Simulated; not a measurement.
# Dopants and impurities in SrO

Foreign atoms in SrO (Fm3̄m): Ge on a Sr site (Ge_Sr); Al on a Sr site (Al_Sr); Tl on a Sr site (Tl_Sr); Sn on a Sr site (Sn_Sr); Au on a Sr site (Au_Sr); Cu on a Sr site (Cu_Sr). All were run with r²SCAN. Each line is the lowest formation energy of one defect, its slope the charge, its dots the transition levels. Chemical potentials are those of the pure elements.

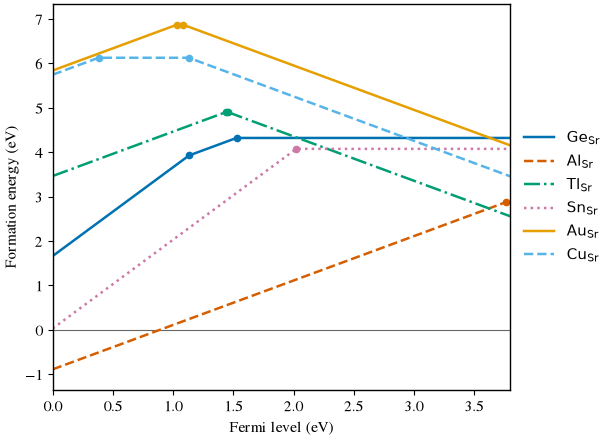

Al_Sr and Ge_Sr are donors with their level in the gap; Al_Sr has the shallowest, 0.03 eV below the conduction edge. Tl_Sr, Au_Sr and Cu_Sr can act either way, depending on the Fermi level.

| defect | charge states | transition levels above the valence edge (eV) |
| --- | --- | --- |
| Ge_Sr | +2 to −1 | +2/+1 at 1.13 and +1/0 at 1.53 |
| Al_Sr | +1 to −1 | +1/0 at 3.77 |
| Tl_Sr | +1 to −1 | +1/0 at 1.44 and 0/−1 at 1.46 |
| Sn_Sr | +2 to 0 | +2/0 at 2.02 |
| Au_Sr | +1 to −1 | +1/0 at 1.03 and 0/−1 at 1.08 |
| Cu_Sr | +1 to −1 | +1/0 at 0.38 and 0/−1 at 1.13 |

Charged states carry finite-size corrections of up to 0.47 eV. Levels within about 0.2 eV of a band edge can't be told from shallow ones in a cell of 54 atoms. The gap is 3.80 eV in r²SCAN, as a rule still less than the measured one. Compounds of the foreign elements can set lower chemical potentials, which raises each defect's energy by an amount of its own and leaves its levels alone; so compare slopes and levels rather than heights.

Unless a measurement is named, the values are calculated.

Wall times in the study that this comes from, which may hold more runs than are used here, on shared hosts:

| run | level | formula | atoms | charge | k-mesh | cutoff | hardware | runs | wall time |
| --- | --- | --- | --- | --- | --- | --- | --- | --- | --- |
| relaxation of atoms | r2SCAN, spin-polarised | Sr26GeO27 | 54 | -1 to +1 | 1×1×1 | 500 eV | 8 threads of Arm Neoverse V2 | 2 | 3.6 to 5.4 min each |
| relaxation of atoms | r2SCAN | Sr26GeO27 | 54 | 0 to +2 | 1×1×1 | 500 eV | 8 threads of Arm Neoverse V2 | 2 | 99 s to 1.8 min each |
| SCF | r2SCAN | SrO | 54 | 0 | 1×1×1 to 2×2×2 | 500 eV | 8 threads of Arm Neoverse V2 | 2 | 9.3 to 16 s each |
| SCF and bands | r2SCAN | SrO | 2 | 0 | 9×9×9 | 500 eV | 8 threads of Arm Neoverse V2 | 2 | 0.88 to 0.89 s each |
| SCF and fields at the nuclei, from a saved state | r2SCAN, spin-polarised | Sr26GeO27 | 54 | -1 to +1 | 2×2×2 | 500 eV | 8 threads of Arm Neoverse V2 | 2 | 2.4 to 3 min each |
| SCF, from a saved state | r2SCAN | Sr26GeO27 | 54 | 0 to +2 | 2×2×2 | 500 eV | 8 threads of Arm Neoverse V2 | 5 | 57 to 59 s each |
| place-levels (post-processing) | r2SCAN | Sr26GeO27 | 54 | 0 | – | – | 8 threads of Arm Neoverse V2 | 1 | 0.44 s |
| relaxation of atoms | r2SCAN | Sr26AlO27; Sr26SnO27; Sr26CuO27 | 54 | -1 to +2 | 1×1×1 | 500 eV | 4 threads of Arm Neoverse V1 | 6 | 2.4 to 7.5 min each |
| relaxation of atoms | r2SCAN, spin-polarised | Sr26AlO27; Sr26SnO27; Sr26CuO27 | 54 | -1 to +1 | 1×1×1 | 500 eV | 4 threads of Arm Neoverse V1 | 5 | 7.1 to 12 min each |
| SCF | r2SCAN | SrO | various | 0 | 1×1×1 to 2×2×2 | 500 eV | 4 threads of Arm Neoverse V1 | 6 | 19 to 37 s each |
| SCF and bands | r2SCAN | SrO | 2 | 0 | 9×9×9 | 500 eV | 4 threads of Arm Neoverse V1 | 6 | 1.4 to 1.5 s each |
| SCF, from a saved state | r2SCAN | Sr26AlO27; Sr26SnO27; Sr26CuO27 | 54 | -1 to +2 | 2×2×2 | 500 eV | 4 threads of Arm Neoverse V1 | 9 | 2 to 2.6 min each |
| SCF, from a saved state | r2SCAN, spin-polarised | Sr26AlO27; Sr26CuO27 | 54 | 0 | 2×2×2 | 500 eV | 4 threads of Arm Neoverse V1 | 5 | 6.2 to 37 min each |
| SCF and fields at the nuclei, from a saved state | r2SCAN, spin-polarised | Sr26AlO27; Sr26SnO27; Sr26CuO27 | 54 | -1 to +1 | 2×2×2 | 500 eV | 4 threads of Arm Neoverse V1 | 5 | 5.1 to 5.6 min each |
| place-levels (post-processing) | r2SCAN | Sr26AlO27; Sr26SnO27; Sr26CuO27 | 54 | 0 | – | – | 4 threads of Arm Neoverse V1 | 3 | 0.39 to 0.6 s each |
| relaxation of atoms | r2SCAN | Sr26TlO27; Sr26AuO27 | 54 | -1 to +1 | 1×1×1 | 500 eV | 4 threads of Arm Neoverse V2 | 4 | 87 s to 8.6 min each |
| relaxation of atoms | r2SCAN, spin-polarised | Sr26TlO27; Sr26AuO27 | 54 | 0 to +1 | 1×1×1 | 500 eV | 4 threads of Arm Neoverse V2 | 4 | 3.5 to 12 min each |
| SCF | r2SCAN | SrO | various | 0 | 1×1×1 to 2×2×2 | 500 eV | 4 threads of Arm Neoverse V2 | 4 | 16 to 37 s each |
| SCF and bands | r2SCAN | SrO | 2 | 0 | 9×9×9 | 500 eV | 4 threads of Arm Neoverse V2 | 4 | 1.2 to 1.5 s each |
| SCF, from a saved state | r2SCAN | Sr26TlO27; Sr26AuO27 | 54 | -1 to +1 | 2×2×2 | 500 eV | 4 threads of Arm Neoverse V2 | 4 | 1.8 to 2.4 min each |
| SCF, from a saved state | r2SCAN, spin-polarised | Sr26TlO27; Sr26AuO27 | 54 | 0 | 2×2×2 | 500 eV | 4 threads of Arm Neoverse V2 | 6 | 3.7 to 7.7 min each |
| SCF and fields at the nuclei, from a saved state | r2SCAN, spin-polarised | Sr26TlO27; Sr26AuO27 | 54 | 0 to +1 | 2×2×2 | 500 eV | 4 threads of Arm Neoverse V2 | 4 | 4.1 to 5.4 min each |
| place-levels (post-processing) | r2SCAN | Sr26TlO27; Sr26AuO27 | 54 | 0 | – | – | 4 threads of Arm Neoverse V2 | 2 | 0.42 to 0.51 s each |

Each time is that of one step. Some steps read the files of earlier runs, which need not all be listed here.
